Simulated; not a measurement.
Run report: AlCd$_{15}$S$_{16}$, field-gradient calculation (part 1 of 3)

The run: field-gradient calculation of AlCd$_{15}$S$_{16}$ (defect cell, 32 atoms in the cell). Method and program: DFT, revPBE, plane waves, PAW, spin-polarised.

Figures and captions count atoms from 1; the log counts them from 0 in places.

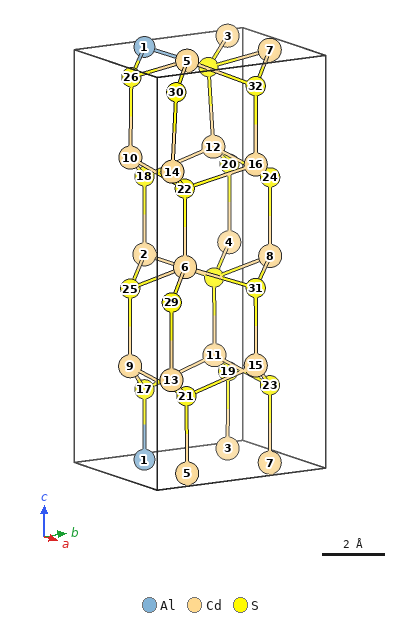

Fig. 1: The input geometry (ball-and-stick view of the cell of the calculation, seen slightly off an axis; atoms are numbered from 1 in the order of the input). An atom can appear more than once, as a periodic image. Near neighbours in the periodic cell (some may lie outside the picture): Al has 4 S at 2.30 to 2.32 Å; Cd has 4 S at 2.52 to 2.63 Å; S has 1 Al at 2.30 to 2.32 Å and 3 Cd at 2.61 to 2.63 Å; S has 4 Cd at 2.52 to 2.56 Å.

Key numbers

```csv
quantity,value
outcome,converged
electrons treated,399
free energy,−138938.4308 eV
Fermi energy,8.965 eV
net moment of the cell,0.00 μB
integrated absolute moment,0.00 μB
pressure,3.35 GPa
field gradient V_zz (10²¹ V/m²),"Al −0.14, Cd 0.78, Cd −5.53, Cd 0.87, Cd −5.52, Cd 0.87, Cd −5.52, Cd 0.87 (the first 8 of 32 sites)"
largest force (length of the vector),0.038 eV/Å
hardware,"4 threads of Arm Neoverse V1, 24 GiB of memory available, shared host"
wall time,5 min (CPU time 20 min)
peak memory,5 GiB
```

Remarks

Settings chosen away from the usual ones: hamiltonian.xc = "revpbe". Notes on the run: the field gradients leave out spin–orbit coupling; some starting moments were not kept.

Input file
```yaml
crystal:
  lattice:
    - [8.3, 0.0, 0.0]
    - [-4.15, 7.1880108514, 0.0]
    - [0.0, 0.0, 13.474]
  atoms:
    - { symbol: Al, position: [0.1671841198, 0.3337126069, 9.3411e-05], spin: 1.0 }
    - { symbol: Cd, position: [0.1671559726, 0.3336895031, 0.4975176954] }
    - { symbol: Cd, position: [0.1607715569, 0.8305002013, 0.0002654017] }
    - { symbol: Cd, position: [0.1709036047, 0.8355702672, 0.5002973696] }
    - { symbol: Cd, position: [0.6703750412, 0.3401071952, 0.0002662879] }
    - { symbol: Cd, position: [0.6653155713, 0.3299805029, 0.5003107958] }
    - { symbol: Cd, position: [0.6703678458, 0.8304917167, 0.0002561042] }
    - { symbol: Cd, position: [0.6653159626, 0.8355678871, 0.500305294] }
    - { symbol: Cd, position: [0.3341470678, 0.1667891171, 0.2466710849] }
    - { symbol: Cd, position: [0.3313749115, 0.1694406693, 0.7519716281] }
    - { symbol: Cd, position: [0.334124951, 0.6675767552, 0.2466782424] }
    - { symbol: Cd, position: [0.3313565893, 0.6621535838, 0.7519609449] }
    - { symbol: Cd, position: [0.8333379334, 0.1667809605, 0.2466649438] }
    - { symbol: Cd, position: [0.8386735076, 0.1694524008, 0.7519800535] }
    - { symbol: Cd, position: [0.8338702526, 0.6670647309, 0.2555651285] }
    - { symbol: Cd, position: [0.8337870728, 0.6670181737, 0.7423029458] }
    - { symbol: S, position: [0.1672071394, 0.3337156331, 0.1706306413] }
    - { symbol: S, position: [0.1671369344, 0.3336772909, 0.6862285764] }
    - { symbol: S, position: [0.1644965185, 0.8323656564, 0.1875438758] }
    - { symbol: S, position: [0.1722467565, 0.8362448471, 0.6906613761] }
    - { symbol: S, position: [0.6685652701, 0.3364364308, 0.1875468971] }
    - { symbol: S, position: [0.6645783306, 0.3285594658, 0.690672091] }
    - { symbol: S, position: [0.6685404235, 0.832355455, 0.1875375014] }
    - { symbol: S, position: [0.6645676931, 0.8362536226, 0.6906692588] }
    - { symbol: S, position: [0.3333155707, 0.1675711384, 0.4347724401] }
    - { symbol: S, position: [0.3198286305, 0.181050665, 0.9452619519] }
    - { symbol: S, position: [0.3333113529, 0.665974036, 0.4347774978] }
    - { symbol: S, position: [0.3198267597, 0.6390154978, 0.9452526862] }
    - { symbol: S, position: [0.8348881584, 0.1675605342, 0.4347655657] }
    - { symbol: S, position: [0.8618701806, 0.1810553368, 0.9452715913] }
    - { symbol: S, position: [0.8338399667, 0.6670371448, 0.4431807107] }
    - { symbol: S, position: [0.8338439691, 0.6670357437, 0.9321200068] }
magnetization:
  spin_polarized: true
kpoints:
  mp_grid: { grid: [3, 3, 2] }
scf:
  occupations: { method: fermi_dirac, width: 0.01 }
hamiltonian:
  xc: revpbe
  pseudopotentials: { kind: paw }
output:
  forces: true
  stress: true
  populations: true
  efg:
    quadrupole_moments_barn: { Al: 0.1466, S: -0.0694 }
    contact_densities: true
```

Run as:
```bash
dft run input.yaml --threads 4 --pin off --max-ram 10240MiB --backend cpu --events-out ev --progress --plain --runs-dir out
```

Log
```
Warning: at least one further symmetry operation maps every atom of the structure, as the run holds it, onto an atom to within 3.19e-5 (fractional), and is not used: no operation is sought that the atoms, as the run holds them, miss by more than 2.00e-5, twice crystal.symmetry.tolerance (1.0e-5). The run uses 1 unitary operations. The run imposes no operation that its atoms and lattice do not hold. Figures that only the operations left out would make equal are not made equal, and some can differ by far more than the structure misses those operations by: interpolated phonon frequencies and what the tetrahedron methods give by atom among them (crystal.symmetry.tolerance lists what is known). If the more symmetric structure is meant (of a frozen-density pass: in the run whose state it reads), write the positions to more decimals or symmetrise them. If the atoms are displaced on purpose, the operation is rightly left out
Cd: output.efg is read without spin–orbit coupling, which moves field gradients at and beside such atoms by some per cent and up to a factor of two; PAW files take it under magnetization.noncollinear and magnetization.spin_orbit
Engine: dft, aarch64-unknown-linux-gnu
Pseudopotentials: kind: paw
Pseudopotential: Al, paw, valence charge 3, recommended cutoff 420 eV (normal), Al.paw
Pseudopotential: Cd, paw, valence charge 20, recommended cutoff 420 eV (normal), Cd.paw
Pseudopotential: S, paw, valence charge 6, recommended cutoff 420 eV (normal), S.paw
Functional definition: revPBE
  parameter kappa = 1.245
  parameter beta = 0.06672455060314922
  exchange = pbe_x(kappa = kappa, mu = beta*pi^2/3)
  correlation = pbe_c(beta = beta)
Crystal: 32 atoms, lattice volume = 803.865 Å³
Basis set: ecut = 420 eV, 15669 PW (Γ), exchange–correlation on 120×120×192 points (8 copies of the dense FFT grid, shifted against one another)
Bands: 240, of which v1, the nominal top of the filled ones, is band 200 counted from 1 (199 counted from 0)
Symmetry: 1 space group operations
Space group: P1 (ITA 1), of the structure as read, at distance tolerance 9.3e-5 Å
Magnetic group: BNS 1.1 (UNI 1), of the structure as read, at distance tolerance 9.3e-5 Å
k-points: 10 of 18 (time reversal used)
Non-local potential: Al, projectors of the file, l = 0: 2, l = 1: 2, l = 2: 1
Non-local potential: Cd, projectors of the file, l = 0: 3, l = 1: 2, l = 2: 2, l = 3: 1
Non-local potential: S, projectors of the file, l = 0: 2, l = 1: 2, l = 2: 2
PAW form: soft (Blöchl's): semilocal exchange-correlation on the pseudo side does not see the compensation charge
PAW frozen core: Al, regenerated for the run's functional, and the local potential with it (the file was generated under x = pbe(κ = 0.804, μ = 0.2195149727645171), c = pbe(β = 0.06672455060314922))
PAW frozen core: Cd, regenerated for the run's functional, and the local potential with it (the file was generated under x = pbe(κ = 0.804, μ = 0.2195149727645171), c = pbe(β = 0.06672455060314922))
PAW frozen core: S, regenerated for the run's functional, and the local potential with it (the file was generated under x = pbe(κ = 0.804, μ = 0.2195149727645171), c = pbe(β = 0.06672455060314922))
PAW one-centre angular grid: Al, 110 points (default); XC on 64 Gauss nodes
PAW one-centre angular grid: Cd, 590 points (default); XC on 64 Gauss nodes
PAW one-centre angular grid: S, 110 points (default); XC on 64 Gauss nodes
Initial density: superposition of atomic densities (chi_scale 0.1, normalization cell, long waves kept (reshape's long-wave potential 0.22 eV rms))
Starting moments: Σ|m| = 1 μB on 1 of 32 sites
Initial wavefunctions: pseudopotential atomic-orbital guess
Functional: x = revpbe(κ = 1.245, μ = 0.2195149727645171), c = pbe(β = 0.06672455060314922)
iter 1 solved again at ethr=2.12e-3 eV; its pass at ethr=3.10e-3 eV (dr2=8.47e0 eV) is discarded
SCF iter   1: F=—  HF=-138940.112736 eV  |F-HF|=—  |Δ(HF+E_count)|=         —  Δρ=1.64e-2 (↑1.64e-2 ↓1.62e-2)  dr2=8.50e0  dr2_m=4.82e-2  M=0.000 μB ∫|m|=0.302 μB  β_m=0.30  ethr=2.12e-3  ⟨swp⟩=3.4  Hψ=23520  notcnv=0
preconditioner: auto → Resta (q_TF=auto, 2.428 Å⁻¹)  ε∞=4.6  [insulator: Δε(μ)=0.338 eV  Ē_g=11.518 eV  σ=0.010 eV  W_gap=1.00  n_scr=196 (ndim 8)  ℏωp=21.9 eV  f_vac=0.066  D(μ)=0.00/eV (n_scr^D=0)  ε∞_Penn≈4.6]
spin=Collinear: Resta preconditioning applied to the charge; magnetization (m = ρ↑ − ρ↓) channel mixes plain (no charge-response kernel on spin).
SCF iter   2: F=—  HF=-138938.850059 eV  |F-HF|=—  |Δ(HF+E_count)|=    1.26e0  Δρ=1.08e-2 (↑1.08e-2 ↓1.06e-2)  dr2=3.72e0  dr2_m=2.58e-2  M=0.000 μB ∫|m|=0.245 μB  β_m=0.30  ethr=2.12e-3  ⟨swp⟩=2.8  Hψ=5958  notcnv=0  defer=22
SCF iter   3: F=—  HF=-138938.311864 eV  |F-HF|=—  |Δ(HF+E_count)|=   5.38e-1  Δρ=4.43e-3 (↑4.38e-3 ↓4.43e-3)  dr2=4.28e-1  dr2_m=1.29e-2  M=0.002 μB ∫|m|=0.201 μB  β_m=0.30  ethr=9.33e-4  ⟨swp⟩=2.1  Hψ=7911  notcnv=0  defer=638
SCF iter   4: F=—  HF=-138938.382995 eV  |F-HF|=—  |Δ(HF+E_count)|=   7.11e-2  Δρ=2.06e-3 (↑2.05e-3 ↓2.06e-3)  dr2=9.14e-2  dr2_m=6.94e-3  M=0.001 μB ∫|m|=0.159 μB  β_m=0.30  ethr=1.07e-4  ⟨swp⟩=2.4  Hψ=8135  notcnv=0  defer=690
SCF iter   5: F=—  HF=-138938.381588 eV  |F-HF|=—  |Δ(HF+E_count)|=   1.41e-3  Δρ=1.12e-3 (↑1.03e-3 ↓1.12e-3)  dr2=1.88e-2  dr2_m=3.95e-3  M=0.001 μB ∫|m|=0.126 μB  β_m=0.30  ethr=2.29e-5  ⟨swp⟩=2.4  Hψ=7427  notcnv=0  defer=690
SCF iter   6: F=—  HF=-138938.411849 eV  |F-HF|=—  |Δ(HF+E_count)|=   3.03e-2  Δρ=6.71e-4 (↑6.39e-4 ↓6.71e-4)  dr2=3.68e-3  dr2_m=2.30e-3  M=0.001 μB ∫|m|=0.099 μB  β_m=0.30  ethr=4.72e-6  ⟨swp⟩=3.0  Hψ=7174  notcnv=0  defer=690
SCF iter   7: F=—  HF=-138938.422515 eV  |F-HF|=—  |Δ(HF+E_count)|=   1.07e-2  Δρ=4.64e-4 (↑4.48e-4 ↓4.64e-4)  dr2=7.94e-4  dr2_m=1.36e-3  M=0.001 μB ∫|m|=0.079 μB  β_m=0.30  ethr=9.23e-7  ⟨swp⟩=2.4  Hψ=7027  notcnv=0  defer=690
Mixer restart at iter 7: flushing history
spin-set hold released at iteration 7 (site moments contracting): the magnetisation degrees of freedom join the quasi-Newton model from the next iteration; the mixer history was flushed
SCF iter   8: F=—  HF=-138938.425576 eV  |F-HF|=—  |Δ(HF+E_count)|=   3.06e-3  Δρ=3.61e-4 (↑3.47e-4 ↓3.61e-4)  dr2=5.39e-4  dr2_m=8.20e-4  M=0.000 μB ∫|m|=0.062 μB  β_m=0.62  ethr=1.99e-7  ⟨swp⟩=3.0  Hψ=6985  notcnv=0  defer=690
SCF iter   9: F=—  HF=-138938.431081 eV  |F-HF|=—  |Δ(HF+E_count)|=   5.51e-3  Δρ=5.14e-5 (↑5.14e-5 ↓4.72e-5)  dr2=5.58e-5  dr2_m=1.18e-5  M=0.000 μB ∫|m|=0.007 μB  β_m=0.82  ethr=1.35e-7  ⟨swp⟩=3.0  Hψ=9854  notcnv=0  defer=690
SCF iter  10: F=—  HF=-138938.430741 eV  |F-HF|=—  |Δ(HF+E_count)|=   3.40e-4  Δρ=1.56e-5 (↑1.48e-5 ↓1.56e-5)  dr2=1.24e-5  dr2_m=3.11e-7  M=-0.000 μB ∫|m|=0.001 μB  β_m=0.91  ethr=1.40e-8  ⟨swp⟩=2.9  Hψ=7722  notcnv=0  defer=690
SCF iter  11: F=—  HF=-138938.430784 eV  |F-HF|=—  |Δ(HF+E_count)|=   4.25e-5  Δρ=7.50e-6 (↑7.05e-6 ↓7.50e-6)  dr2=1.61e-6  dr2_m=1.09e-7  M=-0.000 μB ∫|m|=0.001 μB  β_m=0.96  ethr=3.12e-9  ⟨swp⟩=2.5  Hψ=7024  notcnv=0  defer=690
SCF iter  12: F=—  HF=-138938.430789 eV  |F-HF|=—  |Δ(HF+E_count)|=   4.57e-6  Δρ=3.12e-6 (↑3.03e-6 ↓3.12e-6)  dr2=2.22e-7  dr2_m=2.59e-8  M=-0.000 μB ∫|m|=0.000 μB  β_m=0.98  ethr=4.04e-10  ⟨swp⟩=2.5  Hψ=7636  notcnv=0  defer=690
SCF iter  13: F=—  HF=-138938.430789 eV  |F-HF|=—  |Δ(HF+E_count)|=   4.21e-7  Δρ=7.62e-7 (↑7.62e-7 ↓6.23e-7)  dr2=1.87e-8  dr2_m=8.12e-10  M=-0.000 μB ∫|m|=0.000 μB  β_m=0.94  ethr=2.51e-11  ⟨swp⟩=12.1  Hψ=23589  notcnv=0
SCF iter  14: F=-138938.430789 eV  HF=-138938.430789 eV  |F-HF|=5.41e-9  |Δ(HF+E_count)|=   1.31e-8  Δρ=2.22e-7 (↑2.11e-7 ↓2.22e-7)  dr2=3.04e-9  dr2_m=4.72e-11  M=-0.000 μB ∫|m|=0.000 μB  ethr=4.68e-12  ⟨swp⟩=3.0  Hψ=10804  notcnv=0
SCF 1 converged in 14 iterations: F = -138938.430789 eV  dr2 = 3.04e-9
  greatest PAW one-centre occupation: 1.000 electrons in one spin orbital (limit 2), on the Cd atom at site 1 (counted from 0), in its partial waves of l = 0
```

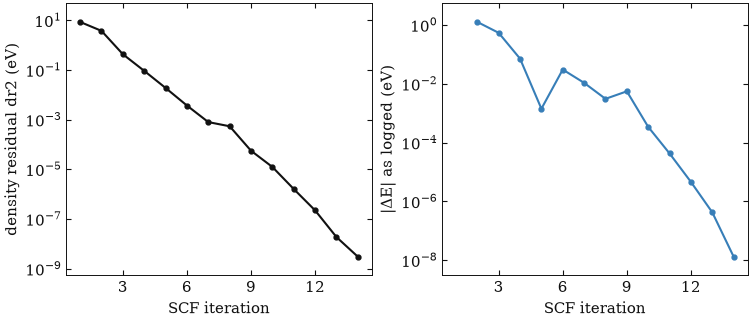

Fig. 2: Convergence of the self-consistent field: density residual dr2 and size of the energy change against the SCF iteration. The residual falls at every step.

```
WARN: the starting moments were not kept: the SCF closed with an absolute magnetisation of 2.5e-5 μB, where they sum to 1 μB in size (1 site). That is at most 0.1 of that sum. Measured as dr2_m measures the in/out step, that magnetisation stands 8.6e-12 eV from none, at or under the dr2_threshold of 1.0e-7 eV: it is no larger than a step whose dr2_m would equal this threshold. The system may hold no moment; this SCF shows only that its start led to no more than that. To try another start: raise the starting moments (crystal.atoms[].spin, magnetization.per_species, magnetization.initial_magnetization, or on a non-collinear deck that types none of these the spinor_matrix: blocks that start its atoms; where the total moment is fixed, keep their sum and leave initial_magnetization as it is; typed ones take the place of any that the run laid by itself, positive ones on a crystal's lanthanoids without a Hubbard term where scf.initial_density.shell_occupations: [] is typed) or, if the notice of its spin-set hold's release reads "site moments contracting" or "site moments show no strong build", lengthen the hold (scf.mixing.spin_hold: { on: { confirm: 4 } }). Each may lead to a state that holds a moment. A second SCF, from the converged charge density, with the starting moments and any scf.initial_density.shell_occupations laid on it anew, would have followed, and was not run: the deck does not ask for one (magnetization.retry_lost_moments is false, the default). To let it run, set magnetization.retry_lost_moments: true and run the deck again, where that key's refused combinations let it; where memory then withholds it, that run's warning says so.
SCF converged after 14 iterations
Magnetization: -0.0000 μB (199.5000 up, 199.5000 down)
Absolute magnetization: 0.0000 μB (∫|ρ↑−ρ↓|, with the PAW one-centre terms)
Spin contamination: 0.0000 ħ² per cell (⟨S²⟩ above its minimum at these occupations)
Per-site moments (μB) at R_I (Å): [(2.1012539600362662e-7, 0.9478501923406798), (-3.8069255595954515e-8, 1.0451074773412603), (1.994212540301252e-8, 1.040725510508435), (-2.9238454526028166e-8, 1.0486193968154218), (1.7756647171941956e-8, 1.0407299563812586), (-3.076456898942128e-8, 1.0486222205360674), (1.7646321480406142e-8, 1.0407191571936634), (-3.064080377834655e-8, 1.0486076048870743), (-6.339569933329999e-9, 1.0446358839321297), (4.384234340589147e-8, 1.0402342484804419), (-8.690220026011628e-9, 1.044650734588838), (4.1562333457788746e-8, 1.040218097820253), (-5.466153531719771e-9, 1.0446531859520922), (4.381000872235499e-8, 1.0402196852509775), (-4.2993171697272657e-8, 1.0427721009939868), (1.6500215695590915e-8, 1.0437647244874937), (-6.51570990503109e-8, 0.9478501923406798), (-2.3072681348968394e-7, 1.040218097820253), (-2.4860108574464065e-7, 1.0409570357650784), (4.7610859652053275e-8, 1.0437906117944913), (-2.508654196087477e-7, 1.0409672130745964), (5.073820105525039e-8, 1.0437714576128485), (-2.4860636449990703e-7, 1.0409722247918693), (4.947376959543598e-8, 1.0437647244874937), (4.3199104592107094e-8, 1.0451230956771314), (7.962138667331278e-7, 0.9551719320985208), (4.406618678224375e-8, 1.0451320788523084), (7.941119314478757e-7, 0.9551783559767246), (4.369365785821336e-8, 1.0451074773412603), (7.950404465901205e-7, 0.9551758775589122), (-2.9289462795659086e-8, 1.0427721009939868), (-4.5953701152455576e-7, 1.0407191571936634)]
Free energy (F): -138938.430789 eV
Harris-Foulkes:  -138938.430789 eV  (|F-HF|=5.41e-9)
Internal energy: -138938.430749 eV  (E = F + TS)
E sigma→0 (E₀):  -138938.430769 eV
Entropy (-TS):   -0.000040 eV (-0.001 meV/atom)
Fermi energy:    8.964920 eV
```
